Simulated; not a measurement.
# The (001) face of MoSi2 (12-atom slab): surface electronic structure

Aim: the bands that angle-resolved photoemission would see on the (001) face of MoSi2 (12-atom slab), and the vacuum level.

Calculated with an electronic-structure code; DFT, PBE, plane-wave PAW, default files, scalar-relativistic.

The database entry behind the starting cell is an old determination (1927), so it need not match the best structure at ambient conditions.

### 1. Starting point

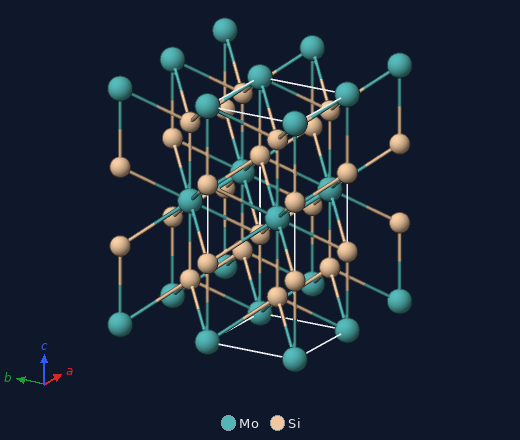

The cell as given, from a free direction (molybdenum teal, silicon light orange). 2×2×1 cells are drawn. This picture shows the conventional cell, with its axes. Some periodic images of atoms are drawn too.

Structure file:

```cif
data_structure
_symmetry_space_group_name_H-M 'I4/mmm'
_symmetry_Int_Tables_number 139
_cell_length_a 3.2000
_cell_length_b 3.2000
_cell_length_c 7.8610
_cell_angle_alpha 90.000
_cell_angle_beta 90.000
_cell_angle_gamma 90.000
_cell_volume 80.50
loop_
_atom_site_label
_atom_site_type_symbol
_atom_site_symmetry_multiplicity
_atom_site_Wyckoff_symbol
_atom_site_fract_x
_atom_site_fract_y
_atom_site_fract_z
_atom_site_occupancy
Mo1 Mo 2 a 0.00000 0.00000 0.00000 1
Si1 Si 4 e 0.50000 0.50000 0.16700 1
```

### 2. The crystal that the slab is cut from

The crystal itself, as given and without relaxation, is the reference for what the surface changes.

Input file input.yaml:

```yaml
crystal:
  lattice:
    - [-1.6, 1.6, 3.9305]
    - [1.6, -1.6, 3.9305]
    - [1.6, 1.6, -3.9305]
  atoms:
    - { symbol: Mo, position: [0.0, 0.0, 0.0] }
    - { symbol: Si, position: [0.667, 0.667, 0.0] }
    - { symbol: Si, position: [0.333, 0.333, 0.0] }
kpoints:
  mp_grid: { grid: [18, 18, 18] }
scf:
  occupations: { method: fermi_dirac, width: 0.05 }
  n_extra_bands: 12
hamiltonian:
  xc: pbe
  pseudopotentials: { kind: paw }
output:
  forces: true
  stress: true
  dos:
    projected: true
    de: 0.05
    e_range: [-30, 12]
    nscf_kmesh: { grid: [24, 24, 24] }
```

Run with:

```bash
$ dft run input.yaml --threads 4 --pin off --max-ram 14336MiB --backend cpu --events-out ev --progress --plain --runs-dir out
```

Numbers of over 12 decimals in the logs are rounded to 6 here.

Log:

```text
basis.fft_grid_basis auto: the FFT boxes are laid along the combinations [[1, 0, 1], [0, 1, 1], [0, 0, 1]] of the cell's own vectors, 3.200, 3.200 and 4.535 Å long. The dense box has 24×24×32 points. Along the cell's own vectors, as sized, it would have 32×32×32, 1.78 times as many. Of the 16 symmetry operations that the crystal satisfies within crystal.symmetry.tolerance (time reversal apart; of a slab, those that k [...]
scf.n_extra_bands = 12 over 11 filled bands (N_el = 22.0): the run solves 23 bands
Engine: dft, x86_64-unknown-linux-gnu
Pseudopotentials: kind: paw
Pseudopotential: Mo, paw, valence charge 14, recommended cutoff 420 eV (normal), Mo.paw
Pseudopotential: Si, paw, valence charge 4, recommended cutoff 420 eV (normal), Si.paw
Functional definition: PBE
  parameter kappa = 0.804
  parameter beta = 0.066725
  exchange = pbe_x(kappa = kappa, mu = beta*pi^2/3)
  correlation = pbe_c(beta = beta)
Crystal: 3 atoms, lattice volume = 40.248 Å³
Basis set: ecut = 420 eV, 769 PW (Γ), FFT grids on a1+a3, a2+a3, a3, exchange–correlation on 48×48×64 points (8 copies of the dense FFT grid, shifted against one another)
Bands: 23, of which v1, the nominal top of the filled ones, is band 11 counted from 1 (10 counted from 0)
Symmetry: 16 space group operations
Space group: I4/mmm (ITA 139), of the structure as read, at distance tolerance 3.4e-5 Å
k-points: 480 of 5832
Non-local potential: Mo, projectors of the file, l = 0: 3, l = 1: 2, l = 2: 2, l = 3: 1
Non-local potential: Si, projectors of the file, l = 0: 2, l = 1: 2, l = 2: 2
PAW form: soft (Blöchl's): semilocal exchange-correlation on the pseudo side does not see the compensation charge
PAW one-centre angular grid: Mo, 590 points (default); XC on 64 Gauss nodes
PAW one-centre angular grid: Si, 110 points (default); XC on 64 Gauss nodes
Initial density: superposition of atomic densities (neutral atoms: chi_scale 0, normalization atom), corrected by the library's trained network
Initial wavefunctions: pseudopotential atomic-orbital guess
Functional: x = pbe(κ = 0.804, μ = 0.219515), c = pbe(β = 0.066725)
SCF iter   1: F=—  HF=-6229.119959 eV  |F-HF|=—  |Δ(HF+E_count)|=         —  Δρ=4.76e-3  dr2=8.42e-3  ethr=1.77e-3  ⟨swp⟩=5.1  Hψ=56751  notcnv=0  defer=168
preconditioner: auto → Kerker (q_TF=auto, 2.467 Å⁻¹)  [metal: Δε(μ)=0.066 eV  Ē_g=12.590 eV  σ=0.050 eV  W_gap=0.31  n_scr=10 (ndim 8)  ℏωp=21.9 eV  f_vac=0.000  D(μ)=0.22/eV (n_scr^D=0)]
SCF iter   2: F=—  HF=-6229.118719 eV  |F-HF|=—  |Δ(HF+E_count)|=   1.24e-3  Δρ=2.67e-3  dr2=3.43e-3  ethr=3.83e-5  ⟨swp⟩=1.0  Hψ=14880  notcnv=0  defer=1523
SCF iter   3: F=—  HF=-6229.118038 eV  |F-HF|=—  |Δ(HF+E_count)|=   6.82e-4  Δρ=2.94e-4  dr2=2.90e-5  ethr=1.56e-5  ⟨swp⟩=2.3  Hψ=13597  notcnv=0  defer=1523
SCF iter   4: F=—  HF=-6229.118021 eV  |F-HF|=—  |Δ(HF+E_count)|=   1.62e-5  Δρ=6.97e-5  dr2=2.86e-6  ethr=1.32e-7  ⟨swp⟩=2.5  Hψ=14273  notcnv=0  defer=1523
iter 5 did not close the SCF: its close was put off for the readings that it lacked (scf_convergence_deferred on its scf_iter line)
SCF iter   5: F=-6229.118021 eV  HF=-6229.118021 eV  |F-HF|=5.78e-9  |Δ(HF+E_count)|=   5.83e-7  Δρ=1.39e-5  dr2=5.26e-8  ethr=1.30e-8  ⟨swp⟩=2.1  Hψ=11125  notcnv=0  defer=1523
SCF iter   6: F=-6229.118021 eV  HF=-6229.118021 eV  |F-HF|=1.02e-10  |Δ(HF+E_count)|=   3.83e-9  Δρ=1.78e-6  dr2=7.95e-10  ethr=2.39e-10  ⟨swp⟩=6.6  Hψ=47827  notcnv=0
SCF 1 converged in 6 iterations: F = -6229.118021 eV  dr2 = 7.95e-10
  greatest PAW one-centre occupation: 0.998 electrons in one spin orbital (limit 2), on the Mo atom at site 0 (counted from 0), in its partial waves of l = 0
NSCF: frozen V_eff on 1063 k-points
SCF converged after 6 iterations
Free energy (F): -6229.118021 eV
Harris-Foulkes:  -6229.118021 eV  (|F-HF|=1.02e-10)
Internal energy: -6229.116042 eV  (E = F + TS)
E sigma→0 (E₀):  -6229.117031 eV
Entropy (-TS):   -0.001979 eV (-0.660 meV/atom)
Fermi energy:    15.981801 eV
--- Per-component energies (eV) ---
  E_band       = -46.625529
  E_kinetic    = 531.231445
  E_local      = -1147.703203  (includes V_loc(G=0)·N_el)
  E_nonlocal   = 192.662403
  E_hartree    = 427.480464
  E_xc         = -298.470888
  E_vxc        = -328.821097  (∫ρ·V_xc dr)
  E_paw        = -4226.794185  (= ΣΔE_a)
  E_vpaw       = -148.956265  (= ΣTr[D̂ρ^β])
  E_aug_tail   = 0.000041  (compensation charges beyond the density's cutoff)
  E_ewald      = -1707.522119
  E_smearing   = -0.001979  (= −TS)
  E_closure    = -0.000000  (closes the sum)
  Σ components = -6229.118021   (vs F -6229.118021, Δ=0.00e0)
--- Forces (eV/Å), atoms counted from 1 ---
  atom   1  Mo     0.00000000     0.00000000     0.00000000
  atom   2  Si    -0.00000000     0.00000000    -0.28389733
  atom   3  Si     0.00000000    -0.00000000     0.28389733
  max |Σ_I F_I| component: 5.55e-17 eV/Å
--- Stress (GPa, compression-positive) ---
        2.643455      -0.000000       0.000000
       -0.000000       2.643455       0.000000
        0.000000       0.000000       1.418988
  P = ⅓ Tr σ = 2.2353 GPa (22.353 kbar)
--- Band table (eV; the first three rows and the last of 480) ---
  k-point 0: bands = [... 7 lower, 12.9673, 13.3267, 13.3267, 16.3955, 19.0615, 19.0962, 19.6215, 19.6215, ... 8 higher]
  k-point 1: bands = [... 7 lower, 12.9948, 13.0754, 13.7287, 16.0363, 18.7461, 19.2883, 19.4445, 19.6643, ... 8 higher]
  k-point 2: bands = [... 7 lower, 12.4698, 13.0804, 14.2762, 15.1698, 18.3066, 19.3478, 19.5698, 19.7632, ... 8 higher]
  k-point 479: bands = [... 7 lower, 13.6996, 15.3969, 15.3969, 15.4587, 15.4587, 16.5299, 20.6026, 21.1417, ... 8 higher]
```

It took 30 s on 4 threads of Intel Xeon at 2.50GHz (Skylake/Cascade Lake), shared host; peak memory 0.73 GiB.

This step gave:

- free energy: -6229.1180 eV
- energy at zero smearing: -6229.1170 eV
- smearing term TS: 0.001979 eV
- Fermi energy: 15.98 eV
- symmetry operations: 16
- pressure: 2.235 GPa
- zero of energy: Fermi level
- share of occupied states in no projected shell: 0.0149 of the occupied states in the window
- DOS at the Fermi level: 0.2597 states/eV/cell

Maxima picked by a test of local sharpness, so broad peaks and shoulders can be missing; peaks within 0.45 eV of a curve's cut are left out. Valence peaks, by row:

| photon energy (eV) | binding energy (eV) | height (% of the maximum within 13 eV) | main shell | its share (%) |
| --- | --- | --- | --- | --- |
| 21.2 | 9 | 9.415 | Mo 4d | 84.66 |
| 21.2 | 5.9 | 13.85 | Mo 4d | 89.38 |
| 21.2 | 5.2 | 14.33 | Mo 4d | 90.28 |
| 21.2 | 2.3 | 100 | Mo 4d | 97.03 |
| 21.2 | 0.7 | 34.88 | Mo 4d | 99.11 |
| 60 | 9.05 | 19.24 | Si 3s | 47.52 |
| 60 | 5.85 | 23.02 | Si 3p | 51.75 |
| 60 | 5.25 | 22.64 | Si 3p | 46.35 |
| 60 | 2.3 | 100 | Mo 4d | 73.86 |
| 900 | 9.05 | 18.75 | Si 3s | 53.25 |
| 900 | 5.9 | 17 | Mo 4d | 66.8 |
| 900 | 5.2 | 17.8 | Mo 4d | 66.67 |
| 900 | 2.3 | 100 | Mo 4d | 89.01 |
| 900 | 0.7 | 32.84 | Mo 4d | 96.56 |
| 1487 | 9.05 | 22.29 | Si 3s | 61 |
| 1487 | 5.9 | 17.11 | Mo 4d | 66.22 |
| 1487 | 5.15 | 18.28 | Mo 4d | 64.6 |
| 1487 | 2.3 | 100 | Mo 4d | 88.77 |
| 1487 | 0.75 | 32.83 | Mo 4d | 95.97 |
| 5950 | 9.05 | 56.94 | Si 3s | 82.2 |
| 5950 | 6 | 24.17 | Mo 4d | 38.61 |
| 5950 | 5.1 | 27.4 | Si 3s | 47.01 |
| 5950 | 3.65 | 51.9 | Mo 4d | 46.1 |
| 5950 | 2.35 | 100 | Mo 4d | 74.12 |

The spectra weight each projected shell by its atomic cross section (Dirac–Hartree–Slater) and angular factor, for linear light with the analyser at 0° from the polarisation. Broadening, on top of any smearing of the DOS itself: a Gaussian of 0.35 eV and a Lorentzian of 0.05 eV plus 0.03 times the binding energy (full widths), Fermi edge at 300 K. Curves are cut 10 eV under the photon energy, above any shell that the free atom's threshold puts out of reach, or at the lower edge of the window: 11.2 eV at 21.2 eV, 14.9 eV at 60 eV, 14.9 eV at 900 eV, 14.9 eV at 1486.7 eV and 14.9 eV at 5950 eV. Dipole terms alone, which is rough above 3 keV; no background, satellites or final-state effects.

Share of each shell in the spectrum's area (%), by photon energy:

| shell | 21.2 eV | 60 eV | 900 eV | 1486.7 eV | 5950 eV |
| --- | --- | --- | --- | --- | --- |
| Mo 5s | 0.0 | 0.5 | 1.2 | 1.9 | 9.1 |
| Mo 4d | 94.6 | 57.9 | 72.3 | 68.1 | 36.0 |
| Si 3s | 1.9 | 16.3 | 18.4 | 23.7 | 51.5 |
| Si 3p | 3.3 | 25.3 | 7.8 | 5.8 | 2.5 |

Cross sections used, in Mb an electron:

| shell | 21.2 eV | 60 eV | 900 eV | 1486.7 eV | 5950 eV |
| --- | --- | --- | --- | --- | --- |
| Mo 5s | 0.022 | 0.023 | 5.2e-4 | 2.2e-4 | 1.5e-5 |
| Mo 4d | 5.0 | 0.24 | 0.0033 | 8.4e-4 | 8.0e-6 |
| Si 3s | 0.13 | 0.15 | 0.0016 | 5.3e-4 | 1.6e-5 |
| Si 3p | 0.15 | 0.13 | 4.1e-4 | 8.8e-5 | 7.5e-7 |

The DOS rests on a finite mesh, so a small value at the Fermi level is uncertain. At the Fermi level the DOS is 0.26 states/eV a cell, and on the broadened curves Mo 4d holds 67 % of the total there.

### 3. Relaxing the atoms

System of this step: Si2Mo. The cell holds 12 atoms: 8 Si and 4 Mo. Cell: a = 3.200 Å, b = 3.200 Å, c = 30.417 Å, α = 90.0°, β = 90.0°, γ = 90.0°. It derives from Si2Mo. How the cell was made: stoichiometric; both faces alike. Regions: L1, 1 atom (1 Si); L2, 1 atom (1 Mo); L3, 1 atom (1 Si); mid, 2 atoms (2 Si); rest, 7 atoms (4 Si and 3 Mo). Vacuum lies along c.

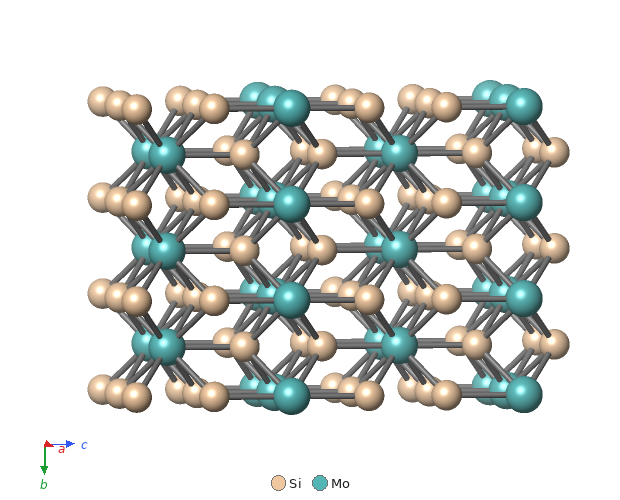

The cell of this step (silicon light orange, molybdenum teal). 2×3×1 cells are drawn. Some periodic images of atoms are drawn too.

The cut or typed positions aren't at rest, and spectra shift with geometry, so the relaxation comes first. 4 atoms are held to stand for the bulk.

Input file input.yaml:

```yaml
crystal:
  lattice:
    - [3.2, 0.0, 0.0]
    - [0.0, 3.2, 0.0]
    - [0.0, 0.0, 30.417074]
  atoms:
    - { symbol: Si, position: [0.5, 0.5, 0.736989824] }
    - { symbol: Mo, position: [1.0, 1.0, 0.693830281] }
    - { symbol: Si, position: [0.5, 0.5, 0.650670738] }
    - { symbol: Si, position: [1.0, 1.0, 0.607769636] }
    - { symbol: Mo, position: [0.5, 0.5, 0.564610094] }
    - { symbol: Si, position: [1.0, 1.0, 0.521450551] }
    - { symbol: Si, position: [0.5, 0.5, 0.478549449] }
    - { symbol: Mo, position: [1.0, 1.0, 0.435389906] }
    - { symbol: Si, position: [0.5, 0.5, 0.392230364] }
    - { symbol: Si, position: [1.0, 1.0, 0.349329262] }
    - { symbol: Mo, position: [0.5, 0.5, 0.306169719] }
    - { symbol: Si, position: [1.0, 1.0, 0.263010176] }
kpoints:
  mp_grid: { grid: [10, 10, 1] }
scf:
  occupations: { method: fermi_dirac, width: 0.05 }
  n_extra_bands: 11
hamiltonian:
  xc: pbe
  pseudopotentials: { kind: paw }
output:
  forces: true
  write_potential: true
  volumetric_format: []
relax:
  f_tol: 0.03
  max_steps: 45
  constraints: [{ sites: [4, 5, 6, 7] }]
```

Log:

```text
[...]
Crystal: 12 atoms, lattice volume = 311.471 Å³
Basis set: ecut = 420 eV, 6117 PW (Γ), exchange–correlation on 48×48×432 points (8 copies of the dense FFT grid, shifted against one another)
Bands: 55, of which v1, the nominal top of the filled ones, is band 44 counted from 1 (43 counted from 0)
Symmetry: 16 space group operations
[...]
k-points: 21 of 100
[...]
SCF iter   1: F=—  HF=-24913.445902 eV  |F-HF|=—  |Δ(HF+E_count)|=         —  Δρ=4.94e-3  dr2=6.57e-2  ethr=1.77e-3  ⟨swp⟩=10.8  Hψ=6535  notcnv=0  defer=11
[...]
SCF iter   6: F=-24913.439030 eV  HF=-24913.439027 eV  |F-HF|=2.75e-6  |Δ(HF+E_count)|=   4.88e-5  Δρ=7.25e-5  dr2=2.02e-5  ethr=2.56e-8  ⟨swp⟩=13.0  Hψ=12666  notcnv=0
SCF 1 converged in 6 iterations: F = -24913.439030 eV  dr2 = 2.02e-5
[...]
relax step   1: F+E_penalty+E_count = -24913.43902979 eV  Δ(F+E_penalty+E_count) = +0.000e0 eV  max|allowed force component| = 6.176e-1 eV/Å  Δτ_max = 0.0000 Å  (6 SCF iters, dr2 threshold 2.25e-5 eV, accepted)
[...]
iter 1 solved again at ethr=7.60e-5 eV; its pass at ethr=3.10e-3 eV (dr2=6.69e-2 eV) is discarded
[...]
SCF iter   6: F=-24913.505537 eV  HF=-24913.505545 eV  |F-HF|=8.61e-6  |Δ(HF+E_count)|=   1.82e-5  Δρ=2.70e-5  dr2=1.03e-5  ethr=2.71e-8  ⟨swp⟩=14.4  Hψ=12580  notcnv=0
SCF 2 converged in 6 iterations: F = -24913.505537 eV  dr2 = 1.03e-5
relax step   2: F+E_penalty+E_count = -24913.50553651 eV  Δ(F+E_penalty+E_count) = -6.651e-2 eV  max|allowed force component| = 1.465e-1 eV/Å  Δτ_max = 0.0867 Å  (6 SCF iters, dr2 threshold 2.38e-5 eV, accepted)
SCF iter   1: F=—  HF=-24913.507415 eV  |F-HF|=—  |Δ(HF+E_count)|=         —  Δρ=7.96e-4  dr2=1.00e-2  ethr=1.28e-5  ⟨swp⟩=2.8  Hψ=2468  notcnv=0  defer=50
[...]
SCF iter   6: F=-24913.506837 eV  HF=-24913.506837 eV  |F-HF|=2.63e-8  |Δ(HF+E_count)|=   5.88e-7  Δρ=1.10e-5  dr2=3.28e-7  ethr=1.52e-9  ⟨swp⟩=13.7  Hψ=10595  notcnv=0
SCF 3 converged in 6 iterations: F = -24913.506837 eV  dr2 = 3.28e-7
relax step   3: F+E_penalty+E_count = -24913.50683682 eV  Δ(F+E_penalty+E_count) = -1.300e-3 eV  max|allowed force component| = 2.195e-2 eV/Å  Δτ_max = 0.0116 Å  (6 SCF iters, dr2 threshold 1.34e-6 eV, accepted)
[...]
SCF iter   4: F=-24913.506837 eV  HF=-24913.506837 eV  |F-HF|=1.25e-8  |Δ(HF+E_count)|=   7.42e-9  Δρ=8.28e-7  dr2=1.51e-8  ethr=1.14e-10  ⟨swp⟩=11.6  Hψ=9014  notcnv=0
SCF 4 converged in 4 iterations: F = -24913.506837 eV  dr2 = 1.51e-8
relax step   4: F+E_penalty+E_count = -24913.50683701 eV  Δ(F+E_penalty+E_count) = -1.874e-7 eV  max|allowed force component| = 2.185e-2 eV/Å  Δτ_max = 0.0000 Å  (4 SCF iters, accepted)
NSCF: frozen V_eff on 21 k-points
the band table was solved once a step of the walk had ended and its energy, with any forces and stress, was formed, with the checks that follow a solve (6851 applications of the Hamiltonian). They found nothing against the state; the energy, forces and stress were not computed again (output.eigenvalues in the input reference)
SCF converged after 4 iterations
Free energy (F): -24913.506837 eV
[...]
Internal energy: -24913.485063 eV  (E = F + TS)
E sigma→0 (E₀):  -24913.495950 eV
Entropy (-TS):   -0.021774 eV (-1.814 meV/atom)
Fermi energy:    6.058754 eV
[...]
--- Forces (eV/Å), atoms counted from 1 ---
  atom   1  Si    -0.00000000     0.00000000     0.00731296
  atom   2  Mo    -0.00000000    -0.00000000    -0.02184806
  atom   3  Si    -0.00000000     0.00000000    -0.00344717
  atom   4  Si    -0.00000000     0.00000000    -0.01047280
  atom   5  Mo     0.00000000    -0.00000000     0.05958529
  atom   6  Si     0.00000000     0.00000000     0.30470337
  atom   7  Si     0.00000000     0.00000000    -0.30470337
  atom   8  Mo     0.00000000    -0.00000000    -0.05958529
  atom   9  Si    -0.00000000     0.00000000     0.01047280
  atom  10  Si    -0.00000000     0.00000000     0.00344717
  atom  11  Mo    -0.00000000    -0.00000000     0.02184806
  atom  12  Si    -0.00000000     0.00000000    -0.00731296
  max |Σ_I F_I| component: 1.82e-17 eV/Å
--- Band table (eV; the first three rows and the last of 21) ---
  k-point 0: bands = [... 40 lower, 6.5026, 6.5026, 6.5728, 6.5793, 6.6625, 6.7234, 7.1297, 7.2264, ... 7 higher]
  k-point 1: bands = [... 40 lower, 5.8108, 5.9799, 6.0886, 6.1314, 6.4298, 7.0406, 7.2583, 7.3874, ... 7 higher]
  k-point 2: bands = [... 40 lower, 5.0700, 5.3703, 5.5821, 5.7403, 6.5186, 6.8757, 7.1319, 7.6475, ... 7 higher]
  k-point 20: bands = [... 40 lower, 4.4925, 4.4925, 4.8403, 4.8403, 6.5537, 6.5537, 8.1037, 8.1037, ... 7 higher]
--- Relaxed structure (4 steps of the walk, 4 accepted, 0 SCFs on fresh bases) ---
  F+E_penalty+E_count = -24913.50683701 eV   max|allowed force component| = 2.185e-2 eV/Å
  atoms:
    - { symbol: Si, position: [0.5, 0.5, 0.734166] }
    - { symbol: Mo, position: [1.0, 1.0, 0.693404] }
    - { symbol: Si, position: [0.5, 0.5, 0.651256] }
    - { symbol: Si, position: [1.0, 1.0, 0.608030] }
    - { symbol: Mo, position: [0.5, 0.5, 0.564610] }
    - { symbol: Si, position: [1.0, 1.0, 0.521451] }
    - { symbol: Si, position: [0.5, 0.5, 0.478549] }
    - { symbol: Mo, position: [1.0, 1.0, 0.435390] }
    - { symbol: Si, position: [0.5, 0.5, 0.391970] }
    - { symbol: Si, position: [1.0, 1.0, 0.348744] }
    - { symbol: Mo, position: [0.5, 0.5, 0.306596] }
    - { symbol: Si, position: [1.0, 1.0, 0.265834] }
```

Wall time 52 s (4 threads); peak memory 0.94 GiB; 2.6 min of CPU time.

The steps of the relaxation:

| step | energy less that of the first step (eV) | largest force component (eV/Å) |
| --- | --- | --- |
| 1 | 0.0000 | 0.6176 |
| 2 | -0.0665 | 0.1465 |
| 3 | -0.0678 | 0.0220 |
| 4 | -0.0678 | 0.0218 |

Forces are held to the 16 operations that the run works with; a distortion that breaks them can't arise in this run.

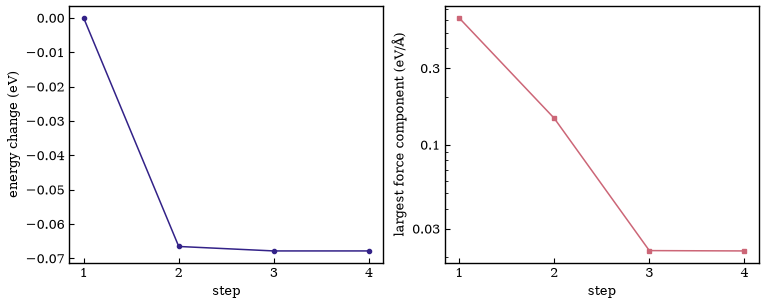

Energy and largest force along the relaxation.

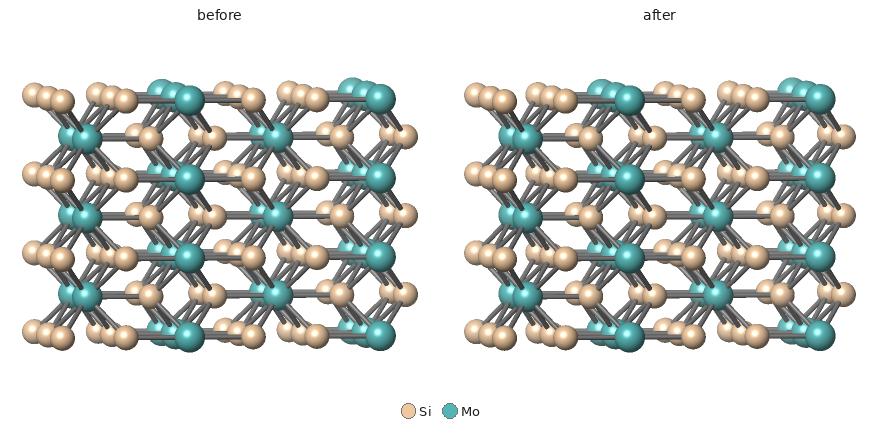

The structure before and after the relaxation, drawn at the same scale.

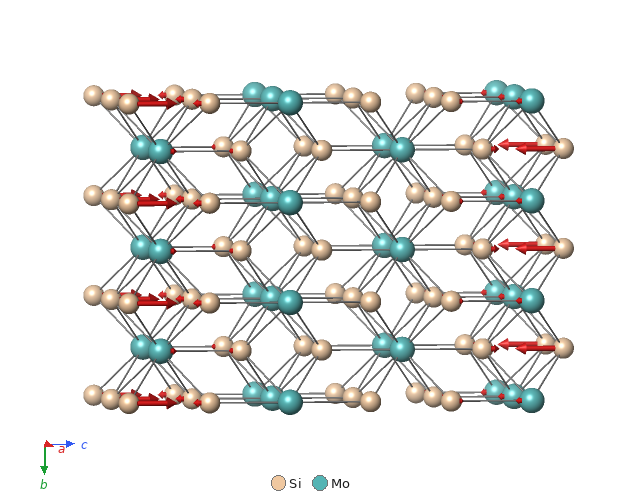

Displacements in the relaxation, exaggerated; the longest in the cell stands for 0.09 Å. 2×3×1 cells are drawn. Some periodic images of atoms are drawn too.

The atoms that moved most (Å):

| atom | dx | dy | dz | length |
| --- | --- | --- | --- | --- |
| Si12 | 0.000 | 0.000 | 0.086 | 0.086 |
| Si1 | 0.000 | 0.000 | -0.086 | 0.086 |
| Si3 | 0.000 | 0.000 | 0.018 | 0.018 |
| Si10 | 0.000 | 0.000 | -0.018 | 0.018 |
| Mo11 | 0.000 | 0.000 | 0.013 | 0.013 |
| Mo2 | 0.000 | 0.000 | -0.013 | 0.013 |
| Si4 | 0.000 | 0.000 | 0.008 | 0.008 |
| Si9 | 0.000 | 0.000 | -0.008 | 0.008 |

Numbers from this step:

```
free energy               : -24913.5068 eV
energy at zero smearing   : -24913.4960 eV
smearing term TS          : 0.02177 eV
Fermi energy              : 6.059 eV
work function, upper face : 4.485 eV
work function, lower face : 4.485 eV
```

The relaxation ends 5.7 meV an atom lower, with a largest force component of 0.022 eV/Å on the free atoms.

(Continued in part 2 of 3.)

[Logs are printed without paths, hosts, clocks, repeated set-up lines and the standing remarks that a program may print on its own settings, such as how far it seeks lower states.]

[Hosts, paths, dates, database ids (printed as entryN), source tags and the programs' standing remarks are cut or masked in the printed files.]

[Maps of the electrostatic potential energy from the program leave out the sawtooth potential of an applied field or a dipole correction, so their vacuum need not be flat; work functions include it.]
